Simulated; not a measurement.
## Geometry relaxation of Ta$_{23}$SbN$_{30}$ (part 1 of 4)

Ta$_{23}$SbN$_{30}$ (defect cell, 54 atoms in the cell), computed with DFT PBE, scalar-relativistic, plane waves, PAW, spin-polarised.

The structure derives from a Materials Project entry.

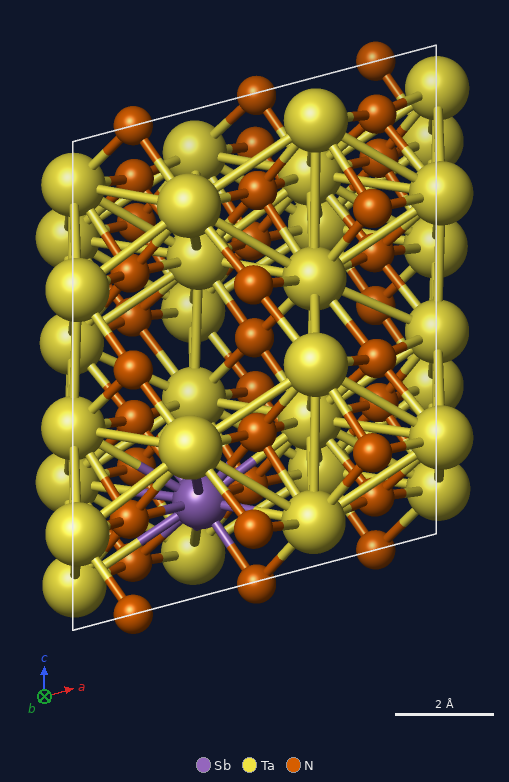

Figure 1. The structure as given in the input (ball-and-stick view of the cell of the calculation, along the b axis). An atom can appear more than once, as a periodic image.

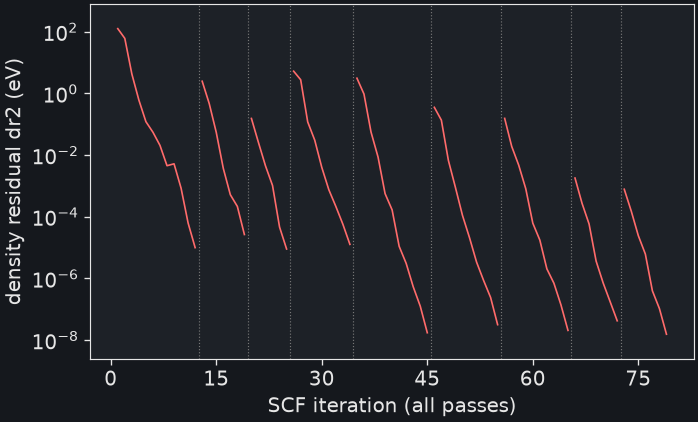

Figure 2. Convergence of the self-consistent field: density residual dr2 against the SCF iteration. The dotted lines part the SCF passes of the relaxation: geometry steps, rejected trials and re-solves on a re-selected basis. The 9 passes take 6 to 12 iterations each, 79 in all.

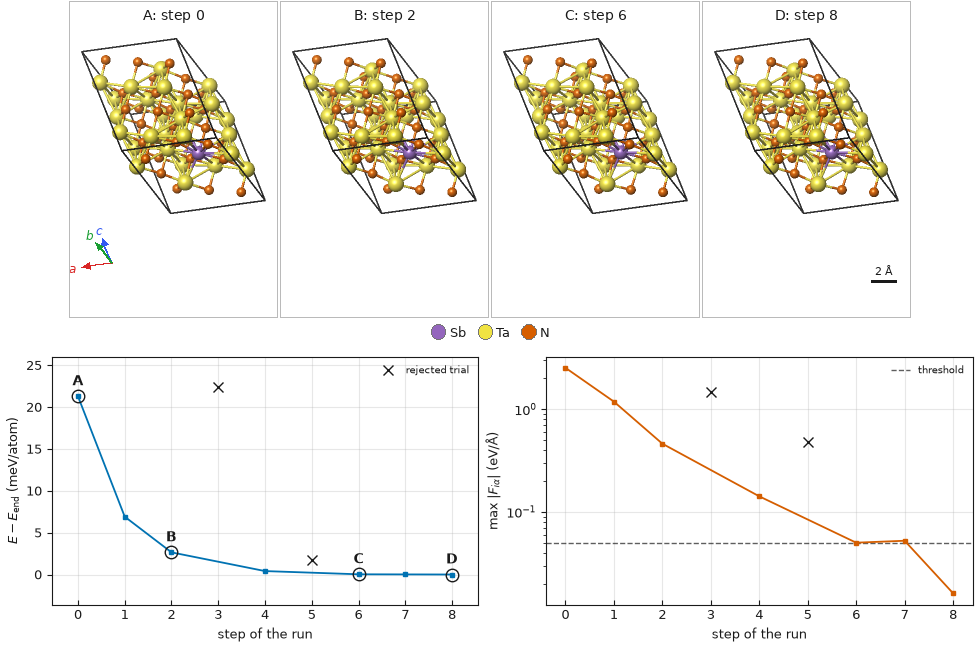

Figure 3. Frames of the relaxation (ball-and-stick view of the cell of the calculation, seen at an oblique angle) above the curves, on which the letters mark them (the first geometry is step 0 here and step 1 in the log).

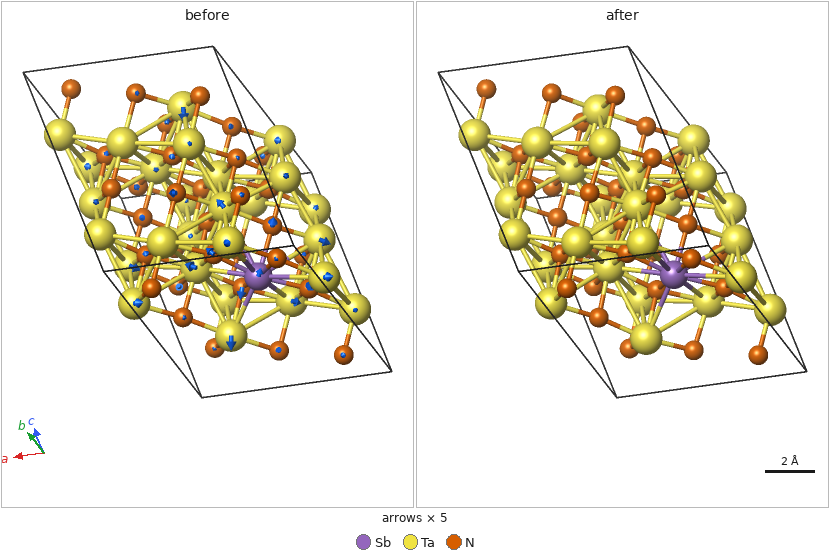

Figure 4. Before (left) and after (right) the relaxation, at one scale (ball-and-stick view of the cell of the calculation, seen at an oblique angle). The blue arrows give the displacements, magnified 5 times. Over 8 geometry steps the energy falls by 21.3 meV per atom. The largest force component goes from 2.5 to 0.016 eV/Å. The line search rejected the trial steps at points 3, 5 (counted from 0) and went back. The largest move is that of Ta18, 0.13 Å. By element the largest moves are Ta 0.13 Å, N 0.11 Å, Sb 0.07 Å. The cell doesn't change. Among the contacts that change: Ta7–Ta23 3.132 → 3.324 Å, Ta15–Ta23 3.197 → 3.011 Å, Sb1–Ta7 2.864 → 3.041 Å, Ta9–N45 2.090 → 2.241 Å. Among the angles that change: Ta7–N35–Ta23 92.7° → 99.1°, Ta15–N39–Ta23 94.6° → 88.4°, Sb1–N25–Ta7 86.6° → 92.4°. (Atoms are counted from 1 in the order of the input.)

The input and output of the run follow.

Input file:
```yaml
crystal:
  lattice:
    - [3.43627, -3.43627, -6.412429]
    - [-3.436271, 3.436271, -6.412429]
    - [6.872541, 6.872541, -4.274953]
  atoms:
    - { symbol: Sb, position: [0.3514011762, 0.5191444008, 0.1952567816], spin: 0.5 }
    - { symbol: Ta, position: [0.346591, 0.523994, 0.694123] }
    - { symbol: Ta, position: [0.679924, 0.857327, 0.194123] }
    - { symbol: Ta, position: [0.679924, 0.857327, 0.694123] }
    - { symbol: Ta, position: [0.013258, 0.19066, 0.194123] }
    - { symbol: Ta, position: [0.013258, 0.19066, 0.694123] }
    - { symbol: Ta, position: [0.6623650333, 0.2788711962, 0.0910275066] }
    - { symbol: Ta, position: [0.664556, 0.27631, 0.588701] }
    - { symbol: Ta, position: [1.0049723977, 0.6034721921, 0.0911312829] }
    - { symbol: Ta, position: [0.997889, 0.609643, 0.588701] }
    - { symbol: Ta, position: [0.3312237786, 0.9443891595, 0.0933156143] }
    - { symbol: Ta, position: [0.331223, 0.942976, 0.588701] }
    - { symbol: Ta, position: [0.668777, 0.057024, 0.411299] }
    - { symbol: Ta, position: [0.668777, 0.057024, 0.911299] }
    - { symbol: Ta, position: [0.0018741259, 0.3944092726, 0.4135461136] }
    - { symbol: Ta, position: [0.002111, 0.390357, 0.911299] }
    - { symbol: Ta, position: [0.3340538072, 0.7261259396, 0.4081413388] }
    - { symbol: Ta, position: [0.336051778, 0.7269242031, 0.9114568688] }
    - { symbol: Ta, position: [0.986742, 0.80934, 0.305877] }
    - { symbol: Ta, position: [0.986742, 0.80934, 0.805877] }
    - { symbol: Ta, position: [0.3240111084, 0.1376637834, 0.3100875855] }
    - { symbol: Ta, position: [0.320076, 0.142673, 0.805877] }
    - { symbol: Ta, position: [0.6532671441, 0.4753394833, 0.3051520366] }
    - { symbol: Ta, position: [0.653409, 0.476006, 0.805877] }
    - { symbol: "N", position: [0.5057110721, 0.4974538756, -0.0051448022], spin: 0.5 }
    - { symbol: "N", position: [0.5, 0.5, 0.5] }
    - { symbol: "N", position: [0.833334, 0.833333, 0.0] }
    - { symbol: "N", position: [0.833334, 0.833333, 0.5] }
    - { symbol: "N", position: [0.166666, 0.166667, 0.0] }
    - { symbol: "N", position: [0.166666, 0.166667, 0.5] }
    - { symbol: "N", position: [0.1651548776, 0.7637003907, 0.1068690343], spin: 0.5 }
    - { symbol: "N", position: [0.164035, 0.763463, 0.608753] }
    - { symbol: "N", position: [0.497369, 0.096796, 0.108753] }
    - { symbol: "N", position: [0.497369, 0.096796, 0.608753] }
    - { symbol: "N", position: [0.830702, 0.430129, 0.108753] }
    - { symbol: "N", position: [0.830702, 0.430129, 0.608753] }
    - { symbol: "N", position: [0.5071801029, 0.290804607, 0.3048974402], spin: 0.5 }
    - { symbol: "N", position: [0.508849, 0.291342, 0.799714] }
    - { symbol: "N", position: [0.842182, 0.624676, 0.299714] }
    - { symbol: "N", position: [0.842182, 0.624676, 0.799714] }
    - { symbol: "N", position: [0.175515, 0.958009, 0.299714] }
    - { symbol: "N", position: [0.175515, 0.958009, 0.799714] }
    - { symbol: "N", position: [0.824485, 0.041991, 0.200286] }
    - { symbol: "N", position: [0.824485, 0.041991, 0.700286] }
    - { symbol: "N", position: [0.1558782481, 0.3797165375, 0.1967455466], spin: 0.5 }
    - { symbol: "N", position: [0.157818, 0.375324, 0.700286] }
    - { symbol: "N", position: [0.4838482637, 0.7110536099, 0.2018407442], spin: 0.5 }
    - { symbol: "N", position: [0.491151, 0.708658, 0.700286] }
    - { symbol: "N", position: [0.16972581, 0.5617984774, 0.3979131749], spin: 0.5 }
    - { symbol: "N", position: [0.169298, 0.569871, 0.891247] }
    - { symbol: "N", position: [0.502631, 0.903204, 0.391247] }
    - { symbol: "N", position: [0.502631, 0.903204, 0.891247] }
    - { symbol: "N", position: [0.835965, 0.236537, 0.391247] }
    - { symbol: "N", position: [0.835965, 0.236537, 0.891247] }
magnetization:
  spin_polarized: true
basis:
  ecutwfc: 420
  fft_grid_basis: typed
kpoints:
  mp_grid: { grid: [2, 2, 1] }
hamiltonian:
  xc: pbe
  pseudopotentials: { kind: paw }
scf:
  occupations: { method: gaussian, width: 0.05 }
output:
  forces: true
  stress: false
  eigenvalues: false
  bader: false
  write_density: false
  volumetric_format: npy
  populations: true
relax:
  adjacent_minimum: "off"
  max_steps: 30
  f_tol: 0.05
```

Command:
```bash
dft run input.yaml --threads 8 --pin off --max-ram 16384MiB --backend cpu --events-out ev --progress --plain --runs-dir out
```

The program's output:
```
settings of this run that can trade accuracy for cost: output.eigenvalues: false. Do not mix this run's numbers with those of runs without the same settings; the input reference describes each key
Engine: dft, aarch64-unknown-linux-gnu
Pseudopotentials: kind: paw
Pseudopotential: Sb, paw, valence charge 15, recommended cutoff 420 eV (normal), Sb.paw
Pseudopotential: Ta, paw, valence charge 13, recommended cutoff 420 eV (normal), Ta.paw
Pseudopotential: N, paw, valence charge 5, recommended cutoff 420 eV (normal), N.paw
Functional definition: PBE
  parameter kappa = 0.804
  parameter beta = 0.06672455060314922
  exchange = pbe_x(kappa = kappa, mu = beta*pi^2/3)
  correlation = pbe_c(beta = beta)
Crystal: 54 atoms, lattice volume = 605.741 Å³
Basis set: ecut = 420 eV, 11849 PW (Γ), exchange–correlation on 108×108×144 points (8 copies of the dense FFT grid, shifted against one another)
Bands: 288, of which v1, the nominal top of the filled ones, is band 232 counted from 1 (231 counted from 0)
Symmetry: 1 space group operations
Space group: P1 (ITA 1), of the structure as read, at distance tolerance 8.5e-5 Å
Magnetic group: BNS 1.1 (UNI 1), of the structure as read, at distance tolerance 8.5e-5 Å
k-points: 4
Non-local potential: Sb, projectors of the file, l = 0: 2, l = 1: 2, l = 2: 2, l = 3: 2
Non-local potential: Ta, projectors of the file, l = 0: 3, l = 1: 2, l = 2: 2, l = 3: 1
Non-local potential: N, projectors of the file, l = 0: 2, l = 1: 2, l = 2: 1
PAW form: soft (Blöchl's): semilocal exchange-correlation on the pseudo side does not see the compensation charge
PAW one-centre angular grid: Sb, 590 points (default); XC on 64 Gauss nodes
PAW one-centre angular grid: Ta, 590 points (default); XC on 64 Gauss nodes
PAW one-centre angular grid: N, 110 points (default); XC on 64 Gauss nodes
Initial density: superposition of atomic densities (chi_scale 0.1, normalization cell, long waves kept (reshape's long-wave potential 0.35 eV rms))
Starting moments: Σ|m| = 3.5 μB on 7 of 54 sites
Initial wavefunctions: pseudopotential atomic-orbital guess
Functional: x = pbe(κ = 0.804, μ = 0.2195149727645171), c = pbe(β = 0.06672455060314922)
SCF iter   1: F=—  HF=-246495.827265 eV  |F-HF|=—  |Δ(HF+E_count)|=         —  Δρ=4.33e-2 (↑4.33e-2 ↓3.92e-2)  dr2=1.26e2  dr2_m=4.36e-1  M=0.834 μB ∫|m|=1.217 μB  β_m=0.30  ethr=3.10e-3  ⟨swp⟩=6.0  Hψ=8538  notcnv=0  defer=137
Mixer restart at iter 1: flushing history
preconditioner: auto → Kerker (q_TF=auto, 2.610 Å⁻¹)  [metal: Δε(μ)=0.002 eV  Ē_g=10.547 eV  σ=0.050 eV  W_gap=0.02  n_scr=190 (ndim 8)  ℏωp=25.2 eV  f_vac=0.000  D(μ)=17.07/eV (n_scr^D=112)]
spin=Collinear: Kerker preconditioning applied to the charge; magnetization (m = ρ↑ − ρ↓) channel mixes plain (no charge-response kernel on spin).
SCF iter   2: F=—  HF=-246491.018672 eV  |F-HF|=—  |Δ(HF+E_count)|=    4.81e0  Δρ=2.73e-2 (↑2.73e-2 ↓2.54e-2)  dr2=6.08e1  dr2_m=2.73e-1  M=0.772 μB ∫|m|=1.034 μB  β_m=0.52  ethr=3.10e-3  ⟨swp⟩=2.0  Hψ=3534  notcnv=0  defer=393
SCF iter   3: F=—  HF=-246495.955282 eV  |F-HF|=—  |Δ(HF+E_count)|=    4.94e0  Δρ=1.15e-2 (↑9.52e-3 ↓1.15e-2)  dr2=4.28e0  dr2_m=4.70e-2  M=0.184 μB ∫|m|=0.380 μB  β_m=0.66  ethr=3.10e-3  ⟨swp⟩=3.1  Hψ=3520  notcnv=0  defer=393
SCF iter   4: F=—  HF=-246497.007366 eV  |F-HF|=—  |Δ(HF+E_count)|=    1.05e0  Δρ=3.71e-3 (↑3.71e-3 ↓3.68e-3)  dr2=6.07e-1  dr2_m=2.19e-3  M=0.037 μB ∫|m|=0.126 μB  β_m=0.74  ethr=9.23e-4  ⟨swp⟩=2.0  Hψ=3778  notcnv=0  defer=398
SCF iter   5: F=—  HF=-246496.944752 eV  |F-HF|=—  |Δ(HF+E_count)|=   6.26e-2  Δρ=1.64e-3 (↑1.64e-3 ↓1.62e-3)  dr2=1.21e-1  dr2_m=1.06e-4  M=0.006 μB ∫|m|=0.035 μB  β_m=0.87  ethr=1.31e-4  ⟨swp⟩=2.0  Hψ=3220  notcnv=0  defer=398
preconditioner: auto → Resta (q_TF=auto, 2.610 Å⁻¹)  ε∞=7.5  [insulator: Δε(μ)=0.081 eV  Ē_g=9.694 eV  σ=0.050 eV  W_gap=0.75  n_scr=190 (ndim 8)  ℏωp=24.8 eV  f_vac=0.010  D(μ)=9.44/eV (n_scr^D=46)  ε∞_Penn≈7.5]
spin=Collinear: Resta preconditioning applied to the charge; magnetization (m = ρ↑ − ρ↓) channel mixes plain (no charge-response kernel on spin).
SCF iter   6: F=—  HF=-246497.011206 eV  |F-HF|=—  |Δ(HF+E_count)|=         —  Δρ=1.17e-3 (↑1.17e-3 ↓1.15e-3)  dr2=5.51e-2  dr2_m=2.05e-5  M=0.002 μB ∫|m|=0.011 μB  β_m=0.87  ethr=2.60e-5  ⟨swp⟩=2.0  Hψ=3416  notcnv=0  defer=398
SCF iter   7: F=—  HF=-246497.011988 eV  |F-HF|=—  |Δ(HF+E_count)|=   7.82e-4  Δρ=6.73e-4 (↑6.73e-4 ↓6.63e-4)  dr2=2.06e-2  dr2_m=8.55e-6  M=0.001 μB ∫|m|=0.007 μB  β_m=0.80  ethr=1.19e-5  ⟨swp⟩=2.0  Hψ=3379  notcnv=0  defer=398
SCF iter   8: F=—  HF=-246497.011891 eV  |F-HF|=—  |Δ(HF+E_count)|=   9.65e-5  Δρ=2.28e-4 (↑2.28e-4 ↓2.25e-4)  dr2=4.52e-3  dr2_m=2.78e-6  M=0.000 μB ∫|m|=0.004 μB  β_m=0.89  ethr=4.45e-6  ⟨swp⟩=2.0  Hψ=3186  notcnv=0  defer=398
SCF iter   9: F=—  HF=-246497.013426 eV  |F-HF|=—  |Δ(HF+E_count)|=   1.53e-3  Δρ=2.91e-4 (↑2.91e-4 ↓2.88e-4)  dr2=5.21e-3  dr2_m=4.06e-7  M=0.000 μB ∫|m|=0.002 μB  β_m=0.89  ethr=9.75e-7  ⟨swp⟩=2.0  Hψ=3130  notcnv=0  defer=398
SCF iter  10: F=—  HF=-246497.013445 eV  |F-HF|=—  |Δ(HF+E_count)|=   1.95e-5  Δρ=1.40e-4 (↑1.40e-4 ↓1.37e-4)  dr2=8.43e-4  dr2_m=1.69e-7  M=0.000 μB ∫|m|=0.001 μB  β_m=0.77  ethr=9.75e-7  ⟨swp⟩=2.0  Hψ=2492  notcnv=0  defer=398
SCF iter  11: F=—  HF=-246497.013456 eV  |F-HF|=—  |Δ(HF+E_count)|=   1.04e-5  Δρ=3.46e-5 (↑3.46e-5 ↓3.40e-5)  dr2=6.24e-5  dr2_m=2.09e-8  M=0.000 μB ∫|m|=0.000 μB  β_m=0.82  ethr=1.82e-7  ⟨swp⟩=2.0  Hψ=3341  notcnv=0  defer=398
SCF iter  12: F=-246497.013465 eV  HF=-246497.013473 eV  |F-HF|=7.57e-6  |Δ(HF+E_count)|=   1.69e-5  Δρ=1.64e-5 (↑1.60e-5 ↓1.64e-5)  dr2=9.94e-6  dr2_m=2.16e-9  M=0.000 μB ∫|m|=0.000 μB  ethr=1.35e-8  ⟨swp⟩=2.0  Hψ=6840  notcnv=0
WARN: the starting moments were not kept: the SCF closed with an absolute magnetisation of 1.9e-4 μB, where they sum to 3.5 μB in size (7 sites). That is at most 0.1 of that sum. Measured as dr2_m measures the in/out step, that magnetisation stands 5.0e-10 eV from none, at or under the dr2_threshold of 6.3e-5 eV: it is no larger than a step whose dr2_m would equal this threshold. The system may hold no moment; this SCF shows only that its start led to no more than that. To try another start: raise the starting moments (crystal.atoms[].spin, magnetization.per_species, magnetization.initial_magnetization, or on a non-collinear deck that types none of these the spinor_matrix: blocks that start its atoms; where the total moment is fixed, keep their sum and leave initial_magnetization as it is; typed ones take the place of any that the run laid by itself, positive ones on a crystal's lanthanoids without a Hubbard term where scf.initial_density.shell_occupations: [] is typed) or, if the notice of its spin-set hold's release reads "site moments contracting" or "site moments show no strong build", lengthen the hold (scf.mixing.spin_hold: { on: { confirm: 4 } }). Each may lead to a state that holds a moment. A second SCF, from the converged charge density, with the starting moments and any scf.initial_density.shell_occupations laid on it anew, would have followed, and was not run: the deck does not ask for one (magnetization.retry_lost_moments is false, the default). To let it run, set magnetization.retry_lost_moments: true and run the deck again, where that key's refused combinations let it; where memory then withholds it, that run's warning says so.
SCF 1 converged in 12 iterations: F = -246497.013465 eV  dr2 = 9.94e-6
  greatest PAW one-centre occupation: 0.999 electrons in one spin orbital (limit 2), on the Ta atom at site 14 (counted from 0), in its partial waves of l = 0
relax step   1: F+E_penalty+E_count = -246497.01346519 eV  Δ(F+E_penalty+E_count) = +0.000e0 eV  max|allowed force component| = 2.544e0 eV/Å  Δτ_max = 0.0000 Å  (12 SCF iters, dr2 threshold 6.25e-5 eV, accepted)
Initial density: handed on by an earlier stage of this run
Starting moments: Σ|m| = 3.5 μB on 7 of 54 sites; this step starts from the density that it was given
Initial wavefunctions: those handed on with the density
iter 1 solved again at ethr=5.28e-4 eV; its pass at ethr=3.10e-3 eV (dr2=2.45e0 eV) is discarded
```

The run behind this (54 atoms in its input) took 3.7 min (wall time) on 8 threads of Arm Neoverse V1, with a peak memory of 5.2 GiB. The host was shared, so the time is rough. The program was a development build.
